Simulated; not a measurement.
# How electrons decay in LiHO

LiHO, orthorhombic, space group Aem2 (No. 39); a = 4.556 Å, b = 5.046 Å and c = 5.027 Å. The states were computed for this cell by PBE. Shown are waves along the normal of the (100) plane, without any component across it: on the right those that travel, on the left how fast the others decay. Energies count from the highest filled level.

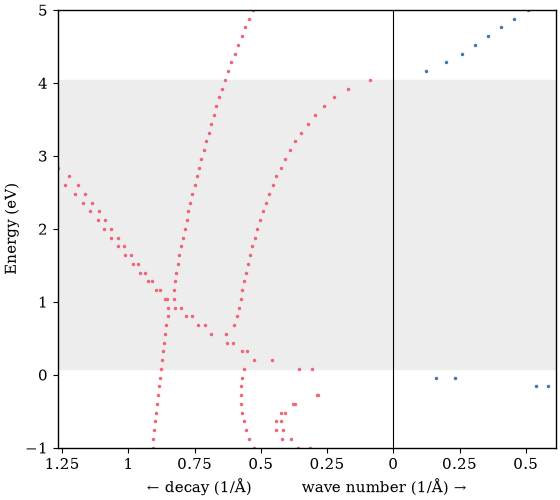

In the shaded range no wave travels along this direction; there every state dies off. The slowest one falls off by a factor e over 1.6 Å where it decays the fastest, 0.5 eV above the lower edge of that range. The chance to tunnel goes with the square of the amplitude: a layer 2.0 nm thick passes of the order of exp(−2 × 0.63 × 20) = 1 × 10⁻¹¹ of the waves at that energy. PBE makes the gap too small as a rule, and with it the decay. Whether LiHO takes this structure at room conditions isn't tested here.

Measured cost: 10 s on 2 threads of Arm Neoverse N1, shared host (SCF and transmission, PBE, LiHO, 6 atoms, k-mesh 6×6×5, cutoff 420 eV).
